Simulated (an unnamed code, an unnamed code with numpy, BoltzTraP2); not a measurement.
# ZnO (zincite): band edges, effective masses and transport, part 2 of 2

Wanted: the gap, valleys, effective masses and constant-relaxation-time transport of ZnO (zincite).

unnamed code; DFT PBE, scalar-relativistic, plane waves, PAW.

So far, gap on the ground-state mesh (eV): step 2 (a first look on a coarse mesh) 0.803; step 3 (the cell as tabulated) 0.804; step 4 (bands over the whole zone) 0.804; step 5 (curvature at the band edges) 0.804.

## Step 6: Boltzmann transport at constant relaxation time

Boltzmann transport with one relaxation time: doping only moves the chemical potential, and τ drops out of the Seebeck and Hall coefficients.

This step: DFT PBE, scalar-relativistic, plane waves, PAW (unnamed code with numpy post-processing).

Numbers from this step:

- hole density-of-states mass at 300 K: 2.97 m_e, all valleys
- electron density-of-states mass at 300 K: 0.154 m_e, all valleys; rough where light
- gap used: 0.8036 eV

Rigid bands, constant relaxation time; rows that the mesh does not resolve are left out; y agrees with x. Transport, by row, the first 40 of 45 rows:

```csv
T (K),"doping (cm^-3, + holes)",mu - E_VBM (eV),S x (uV/K),S z (uV/K),sigma/tau x (1/(Ω m s)),sigma/tau z (1/(Ω m s)),kappa_e/tau x (W/(m K s)),kappa_e/tau z (W/(m K s)),S² sigma/tau x (W/(m K² s)),S² sigma/tau z (W/(m K² s)),"R_H, B along z (cm³/C)",Lorenz number (1e-8 V²/K²),conductivity mass (m_e),minority/majority carriers,mean S with tau ~ 1/DOS (uV/K)
300,-1.00e21,1.97,-10.1,-10.6,5.98e19,6.25e19,4.39e14,4.56e14,6.05e9,7.04e9,-0.00625,2.44,0.464,1.00e-34,-2.1
300,-3.00e20,1.47,-16.4,-16.3,2.47e19,2.54e19,1.81e14,1.85e14,6.65e9,6.73e9,-0.0209,2.43,0.339,8.60e-26,-2.6
300,-1.00e20,1.185,-28.7,-28.4,1.07e19,1.10e19,7.70e13,7.97e13,8.82e9,8.87e9,-0.0625,2.41,0.261,1.60e-20,-9.5
300,-3.00e19,0.9981,-53.9,-54.9,4.00e18,4.04e18,2.78e13,2.82e13,1.16e10,1.22e10,-0.209,2.32,0.211,7.30e-17,-23
300,-1.00e19,0.9002,-96.9,-99.1,1.52e18,1.51e18,9.89e12,9.83e12,1.43e10,1.48e10,-0.629,2.17,0.186,9.70e-15,-64.3
300,-1.00e18,0.7983,-255.4,-257,1.70e17,1.66e17,9.55e11,9.44e11,1.11e10,1.10e10,-6.25,1.88,0.167,5.00e-12,-210.9
300,-1.00e17,0.7338,-448.4,-450.4,1.73e16,1.68e16,9.46e10,9.30e10,3.47e9,3.41e9,-62.4,1.83,0.165,6.00e-10,-401.7
300,1.00e17,0.185,830.3,848.6,1.63e15,1.02e15,9.13e9,6.48e9,1.13e9,7.34e8,123,1.92,1.97,6.20e-10,776.8
300,1.00e18,0.1254,631.9,650.2,1.63e16,1.02e16,9.13e10,6.48e10,6.52e9,4.31e9,12.3,1.92,1.97,6.10e-12,578.5
300,3.00e18,0.0969,537.4,555.7,4.90e16,3.06e16,2.74e11,1.94e11,1.41e10,9.45e9,4.09,1.93,1.97,6.80e-13,484
300,1.00e19,0.0653,434.1,452.5,1.63e17,1.02e17,9.15e11,6.50e11,3.07e10,2.09e10,1.22,1.93,1.98,6.00e-14,381
300,3.00e19,0.0356,340.9,359.3,4.87e17,3.06e17,2.76e12,1.96e12,5.66e10,3.96e10,0.4,1.95,1.98,6.30e-15,288.2
300,1.00e20,0,242,260.6,1.60e18,1.03e18,9.33e12,6.65e12,9.36e10,6.97e10,0.113,2,2,4.80e-16,190.9
300,3.00e20,-0.0403,161,179.1,4.59e18,3.11e18,2.87e13,2.08e13,1.19e11,9.96e10,0.033,2.12,2.07,3.40e-17,112.7
300,1.00e21,-0.1061,96.8,109.5,1.39e19,1.06e19,9.51e13,7.35e13,1.30e11,1.27e11,0.00825,2.29,2.2,7.90e-19,58.3
600,-3.00e20,1.464,-33.7,-33.3,2.45e19,2.52e19,3.54e14,3.64e14,2.79e10,2.80e10,-0.0209,2.41,0.341,6.90e-13,-6.6
600,-1.00e20,1.176,-56.9,-57.2,1.05e19,1.08e19,1.46e14,1.50e14,3.39e10,3.55e10,-0.063,2.32,0.266,5.40e-10,-19.5
600,-3.00e19,0.9828,-103.3,-105,3.83e18,3.89e18,4.93e13,5.01e13,4.09e10,4.29e10,-0.211,2.14,0.219,7.60e-8,-54.9
600,-1.00e19,0.8737,-169,-171.3,1.42e18,1.42e18,1.69e13,1.70e13,4.04e10,4.16e10,-0.634,1.99,0.199,1.90e-6,-118.9
600,-3.00e18,0.7897,-259.3,-261.8,4.46e17,4.44e17,5.07e12,5.10e12,3.00e10,3.04e10,-2.11,1.9,0.19,3.20e-5,-207.5
600,-1.00e18,0.7263,-349.6,-352.2,1.51e17,1.50e17,1.69e12,1.70e12,1.85e10,1.86e10,-6.34,1.87,0.187,3.30e-4,-296.9
600,-1.00e17,0.6058,-537.8,-541.7,1.58e16,1.56e16,2.66e11,2.44e11,4.57e9,4.59e9,-60.9,2.74,-,0.032,-490
600,1.00e17,0.4285,480.9,387.2,2.01e15,1.61e15,7.45e11,6.94e11,4.65e8,2.42e8,-70,64.5,-,0.033,-734.9
600,1.00e18,0.3111,731.7,750.3,1.46e16,1.07e16,2.72e11,2.38e11,7.79e9,6.04e9,9.54,3.27,2.12,3.50e-4,256.6
600,3.00e18,0.2543,642.9,663.6,4.35e16,3.20e16,5.49e11,4.42e11,1.80e10,1.41e10,3.27,2.16,2.13,3.90e-5,523.4
600,1.00e19,0.1917,540,560.9,1.45e17,1.07e17,1.73e12,1.37e12,4.22e10,3.36e10,0.984,2.03,2.13,3.50e-6,474.5
600,3.00e19,0.1342,446,466.8,4.34e17,3.20e17,5.15e12,4.09e12,8.62e10,6.98e10,0.326,2.02,2.14,3.80e-7,385.6
600,1.00e20,0.0692,344.4,364.7,1.44e18,1.07e18,1.72e13,1.37e13,1.70e11,1.42e11,0.0964,2.03,2.14,3.20e-8,285.3
600,3.00e20,0.0049,255.5,274.6,4.24e18,3.23e18,5.15e13,4.13e13,2.77e11,2.44e11,0.031,2.05,2.17,3.10e-9,198.7
600,1.00e21,-0.0815,168.5,183.8,1.36e19,1.10e19,1.70e14,1.41e14,3.85e11,3.71e11,0.00878,2.1,2.22,1.80e-10,119.7
900,-3.00e20,1.454,-50.7,-50.3,2.43e19,2.50e19,5.15e14,5.31e14,6.23e10,6.33e10,-0.0211,2.36,0.345,2.00e-8,-11.5
900,-1.00e20,1.161,-84.2,-84.6,1.02e19,1.05e19,2.05e14,2.10e14,7.25e10,7.54e10,-0.0636,2.22,0.273,2.60e-6,-33.1
900,-3.00e19,0.9567,-145.3,-147,3.63e18,3.70e18,6.70e13,6.81e13,7.67e10,7.99e10,-0.213,2.05,0.231,1.20e-4,-86.6
900,-1.00e19,0.8305,-220.9,-223.2,1.31e18,1.32e18,2.32e13,2.35e13,6.40e10,6.60e10,-0.64,1.97,0.215,0.0018,-161.4
900,-3.00e18,0.7228,-311.9,-315,4.17e17,4.19e17,8.68e12,8.49e12,4.06e10,4.16e10,-2.08,2.29,0.207,0.024,-254.9
900,-1.00e18,0.6453,-372,-378.5,1.67e17,1.67e17,7.10e12,6.42e12,2.31e10,2.39e10,-5.16,4.58,-,0.17,-333.4
900,-1.00e17,0.5829,-360.6,-380.2,8.14e16,8.04e16,1.04e13,8.97e12,1.06e10,1.16e10,-9.9,13.6,-,0.82,-399.9
900,1.00e17,0.5672,-333.7,-360,6.92e16,6.79e16,1.18e13,1.02e13,7.70e9,8.80e9,-11.2,18.2,-,0.82,-416.6
900,1.00e18,0.5062,-56.2,-117.1,4.48e16,4.17e16,1.73e13,1.56e13,1.42e8,5.72e8,-11.4,42.5,-,0.17,-478
900,3.00e18,0.4334,425.5,387.8,5.32e16,4.51e16,1.49e13,1.46e13,9.62e9,6.78e9,-1.61,32.6,1.72,0.026,-519.7
```

Mean of the diagonal. Seebeck coefficient against p-type doping:

```csv
p-type doping (cm^-3),300 K (μV/K),600 K (μV/K),900 K (μV/K)
1.0e17,836,450,-342
1.0e18,638,738,-76.5
3.0e18,544,650,413
1.0e19,440,547,573
3.0e19,347,453,510
1.0e20,248,351,411
3.0e20,167,262,319
1.0e21,101,174,223
```

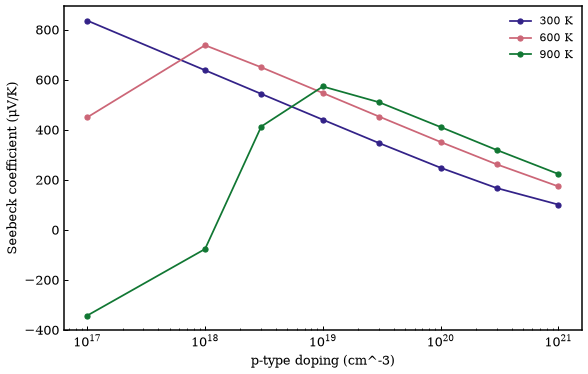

Seebeck coefficient, plotted against p-type doping.

The density of states by energy, zero at the valence-band maximum; read off at these points:

```csv
energy (eV),density of states (states/eV/cell)
-1.500,3.48
-1.250,5.97
-1.080,5.99
-1.000,4.98
-0.750,3.31
-0.500,2.11
-0.250,1.29
0.000,0.048
0.250,0
0.500,0
0.750,0
1.000,0.01
1.250,0.0285
1.500,0.043
1.750,0.0695
2.000,0.087
2.250,0.129
```

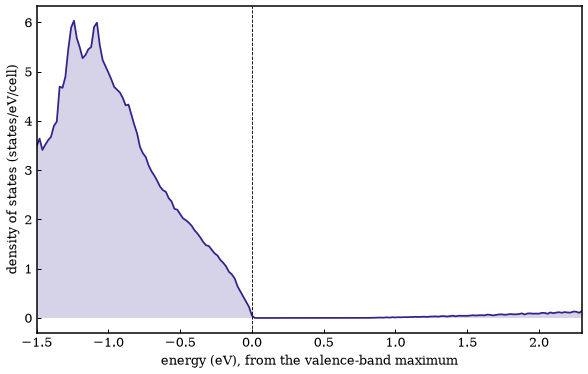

Density of states, plotted against energy.

The hot, lightly doped rows show conduction by both carriers. Its onset is set by the gap, which a semilocal level does not get right.

Settings: bands on 24×24×12 points, 2657 star functions (5 a point), sums on 135×135×72; no shift of the gap.

The thermal density-of-states mass of electrons, 0.15 mₑ, agrees with 0.15 mₑ from the curvature and the valley count.

## Step 7: The same bands in BoltzTraP2

A public code on the same bands checks the own sums.

This step: DFT PBE, scalar-relativistic, plane waves, PAW; rigid bands, constant relaxation time (BoltzTraP2 26.3.1).

Started as:

```sh
> btp2 -vv -n 4 interpolate -m 3 -e -0.1 -E 0.1 boltztrap.boltztrap
> btp2 -vv -n 4 integrate interpolation.bt2 300:801:250
```

Elapsed: 4.7 s, on 4 threads of Arm Neoverse V2, shared host; peak memory 0.48 GiB.

Resolved: 1.6 or more steps of the interpolation mesh to the thermal or Fermi wavevector, and some 400 points in the thermal shell; interpolated between the rows of .condtens and .halltens to the stated doping; y agrees with x. Transport, by row:

```csv
T (K),"doping (cm^-3, + holes)",mu - E_VBM (eV),S x (uV/K),S z (uV/K),sigma/tau x (1/(Ω m s)),sigma/tau z (1/(Ω m s)),kappa_e/tau x (W/(m K s)),kappa_e/tau z (W/(m K s)),"R_H xyz, B along z (cm³/C)",resolved by the mesh
300,-1.00e21,1.97,-6.9,-13.8,6.14e19,5.60e19,4.35e14,4.99e14,-0.00609,no
300,-3.00e20,1.47,-11.6,-16.9,2.52e19,2.51e19,1.72e14,1.85e14,-0.0205,no
300,-1.00e20,1.185,-43.5,-33.7,9.80e18,1.27e19,8.24e13,6.86e13,-0.0678,no
300,-3.00e19,0.9975,-38.1,-50.7,3.92e18,4.75e18,2.94e13,2.22e13,-0.216,no
300,-1.00e19,0.8998,-107.3,-75.2,1.41e18,1.48e18,1.00e13,1.14e13,-0.676,no
300,-1.00e18,0.7975,-237.5,-300.3,1.88e17,1.43e17,9.42e11,5.24e11,-5.67,no
300,1.00e18,0.1261,630.7,650,1.65e16,1.02e16,9.02e10,6.42e10,12.1,yes
300,1.00e19,0.066,432.8,452.3,1.64e17,1.02e17,9.09e11,6.47e11,1.21,yes
300,3.00e19,0.0363,339.2,359.1,4.92e17,3.08e17,2.75e12,1.95e12,0.4,yes
300,1.00e20,6.00e-4,239.9,260.2,1.61e18,1.03e18,9.42e12,6.66e12,0.115,yes
300,3.00e20,-0.0398,160.4,179.1,4.58e18,3.11e18,2.89e13,2.08e13,0.0334,yes
300,1.00e21,-0.1056,95.9,108,1.39e19,1.07e19,9.46e13,7.26e13,0.00824,yes
550,-1.00e21,1.967,-17.9,-22,6.01e19,6.10e19,7.85e14,8.56e14,-0.00622,yes
550,-3.00e20,1.466,-31.5,-30,2.45e19,2.52e19,3.26e14,3.41e14,-0.021,no
550,-1.00e20,1.177,-53.5,-52.5,1.04e19,1.12e19,1.38e14,1.31e14,-0.0637,no
550,-3.00e19,0.9862,-96.3,-94.8,3.87e18,4.05e18,4.68e13,4.55e13,-0.211,no
550,-1.00e19,0.8792,-160.9,-161.1,1.42e18,1.44e18,1.60e13,1.64e13,-0.642,no
550,-1.00e18,0.7394,-331.1,-349.1,1.56e17,1.48e17,1.68e12,1.40e12,-6.28,no
550,1.00e18,0.2788,721.9,742.8,1.47e16,1.06e16,1.79e11,1.42e11,10.1,yes
550,1.00e19,0.1693,525.2,546.5,1.47e17,1.06e17,1.60e12,1.24e12,1.01,yes
550,3.00e19,0.1164,431.3,452.4,4.40e17,3.19e17,4.80e12,3.74e12,0.335,yes
550,1.00e20,0.0564,330,350.7,1.46e18,1.06e18,1.60e13,1.25e13,0.0986,yes
550,3.00e20,-0.0037,242.2,261.3,4.28e18,3.21e18,4.81e13,3.80e13,0.0314,yes
550,1.00e21,-0.0863,157.8,172.4,1.36e19,1.09e19,1.58e14,1.30e14,0.00874,yes
800,-1.00e21,1.962,-27.1,-29.4,5.95e19,6.18e19,1.15e15,1.21e15,-0.00628,yes
800,-3.00e20,1.458,-46.6,-45,2.43e19,2.51e19,4.64e14,4.79e14,-0.021,yes
800,-1.00e20,1.166,-74.4,-75.1,1.03e19,1.07e19,1.86e14,1.88e14,-0.0635,no
800,-3.00e19,0.9664,-132.9,-133,3.72e18,3.81e18,6.09e13,6.25e13,-0.212,no
800,-1.00e19,0.8462,-206.2,-208.2,1.34e18,1.36e18,2.11e13,2.12e13,-0.641,no
800,-1.00e18,0.6671,-380.6,-389.6,1.48e17,1.47e17,3.25e12,2.92e12,-6.08,no
800,1.00e18,0.4464,341.9,281.2,2.08e16,1.76e16,7.56e12,7.14e12,-8.93,yes
800,1.00e19,0.2904,577,594.1,1.39e17,1.10e17,3.26e12,2.90e12,0.902,yes
800,3.00e19,0.214,488.8,507.5,4.15e17,3.28e17,6.89e12,5.74e12,0.312,yes
800,1.00e20,0.1288,387.1,405.6,1.38e18,1.09e18,2.19e13,1.80e13,0.0933,yes
800,3.00e20,0.0469,296.2,313.6,4.09e18,3.29e18,6.51e13,5.41e13,0.0306,yes
800,1.00e21,-0.0565,203.3,217.8,1.33e19,1.11e19,2.15e14,1.83e14,0.0089,yes
```

Where its mesh resolves the carriers it lies within 2 µV/K of the own sums, in the mean over directions.

## Step 8: Transport again, with the gap or the interpolation changed

A gap that is too small overstates the minority carriers when hot, so the conduction bands are shifted up rigidly.

This step: DFT PBE, scalar-relativistic, plane waves, PAW (unnamed code with numpy post-processing).

This step gave:

```
gap used : 3.4 eV
```

Mean of the diagonal. Seebeck coefficient against n-type doping:

```csv
n-type doping (cm^-3),300 K (μV/K),600 K (μV/K),900 K (μV/K)
1.0e17,-449,-547,-608
1.0e18,-256,-350,-410
3.0e18,-,-260,-318
1.0e19,-97.6,-170,-222
3.0e19,-54.3,-104,-146
1.0e20,-28.6,-57,-84.4
3.0e20,-16.4,-33.6,-50.6
1.0e21,-10.2,-,-
```

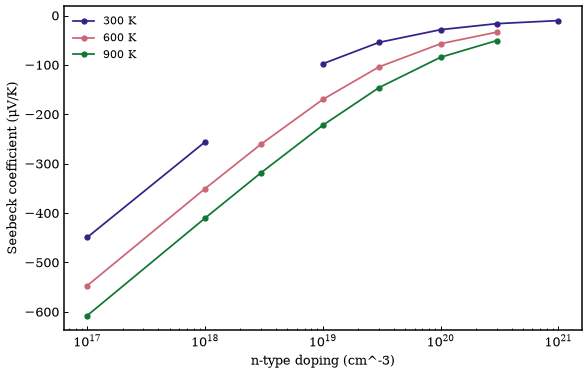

Seebeck coefficient against n-type doping.

Mean of the diagonal. The Seebeck coefficient by p-type doping:

```csv
p-type doping (cm^-3),300 K (μV/K),600 K (μV/K),900 K (μV/K)
1.0e17,836,944,1005
1.0e18,638,745,807
3.0e18,544,651,712
1.0e19,440,547,608
3.0e19,347,453,514
1.0e20,248,351,411
3.0e20,167,262,319
1.0e21,101,174,223
```

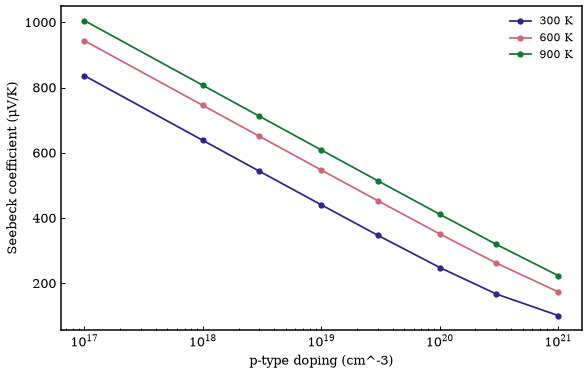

Seebeck coefficient, plotted against p-type doping.

Settings: bands on 24×24×12 points, 2657 star functions (5 a point), sums on 135×135×72; conduction bands shifted by 2.60 eV, to a gap of 3.40 eV (a typed value near the measured gaps).

For p-type 1e18 cm⁻³ at 900 K the Seebeck coefficient goes from -76 to 807 µV/K.

## Step 9: What came out

| Quantity | Value |
| --- | --- |
| gap | 0.804 eV, direct |
| valence-band maximum | Γ |
| conduction-band minimum | Γ |
| electron masses (mₑ) | 0.145, 0.145, 0.148 |
| hole masses along [100], from the top branch down (mₑ) | 2.21, 0.161, 2.24 |
| hole masses along [001], from the top branch down (mₑ) | 2.92, 2.92, 0.163 |
| Seebeck coefficient at 300 K, n-type 1e19 cm⁻³ (x, y, z) | -97, -97, -99 µV/K |
| Seebeck coefficient at 300 K, p-type 1e19 cm⁻³ (x, y, z) | 434, 434, 452 µV/K |

What this shows: ZnO (zincite) has a direct gap of 0.80 eV at this level, from Γ to Γ, with conductivity masses of 0.15 mₑ (from the curvature) for electrons and 2.0 mₑ (thermal average) for holes. The conduction valley is nearly isotropic. The valence top is 2-fold degenerate, so holes have several branches whose masses depend on direction. At 1e20 cm⁻³ and 300 K the power factor over τ is larger for holes, by a factor of 9.7; equal relaxation times are assumed, which favours heavy bands. At low doping and high temperature, carriers excited across this gap cut the Seebeck coefficient and raise the Lorenz number. BoltzTraP2 and the finer own interpolation differ by 1 µV/K in the median over 6 shared points, 2 at most. In a two-band k·p picture mₑ/m* = 1 + E_P/E_g, which gives a Kane energy of 5 eV: the mass scales with the gap, so a level that opens the gap makes the electrons heavier. Between 1e17 and 1e18 cm⁻³ the Seebeck coefficient of holes falls by 198 µV/K, the (k/e) ln 10 = 198 µV/K a decade of a non-degenerate gas. Semilocal functionals usually give gaps that are too small, and light masses that are too light along with them. The cell is held at the given size, where this functional leaves a pressure of 4.9 GPa; gaps, masses and elastic constants belong to that cell. Heavy hole masses rest on level differences of a few meV, which the changing plane-wave count disturbs at this cutoff; they can be off by a quarter.

Comparison with the measured values:

| quantity | measured | PBE |
| --- | --- | --- |
| band gap (direct gap) (eV) | 3.4 | 0.80 (-2.60 eV) |

Measured values from arxiv:0805.4641 (2008).

How well it matches: The band gap is off by -2.60 eV: a clear miss. Local and semilocal functionals usually give gaps below the measured ones. Zero-point and thermal motion shift the measured gap.

[Launcher and loader lines and one remark on files are left out of these logs.]

[Logs are printed without paths, hosts, clocks, repeated set-up lines and the standing remarks that a program may print on its own settings, such as how far it seeks lower states.]

[Hosts, paths, dates, database ids (printed as entryN), source tags and the programs' standing remarks are cut or masked in the printed files.]
